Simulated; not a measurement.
# KFe₂Se₂: which moments are parallel?

KFe₂Se₂, tetragonal, space group I4/mmm (No. 139). Collinear spins, LDA+U. Arrows show the moments; their direction in space is only a way to draw them. Other atoms are drawn small. Thin lines mark a cell that repeats in the calculation.

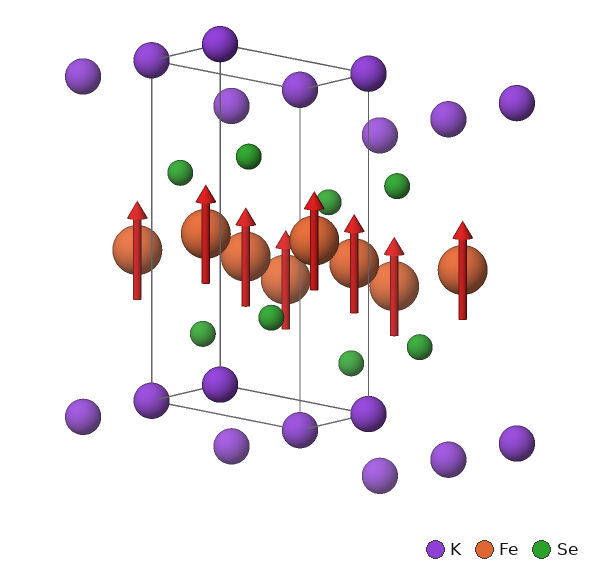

The Fe atoms carry 3.07 μB each, as the program attributes them to the atoms. All Fe moments point the same way: the order is ferromagnetic. One run doesn't tell whether another order has a lower energy.

The run (SCF, LDA+U, spin-polarised, KFe2Se2, 5 atoms, k-mesh 8×8×8, cutoff 420 eV) took 88 s on 4 threads of Arm Neoverse V2, shared host.
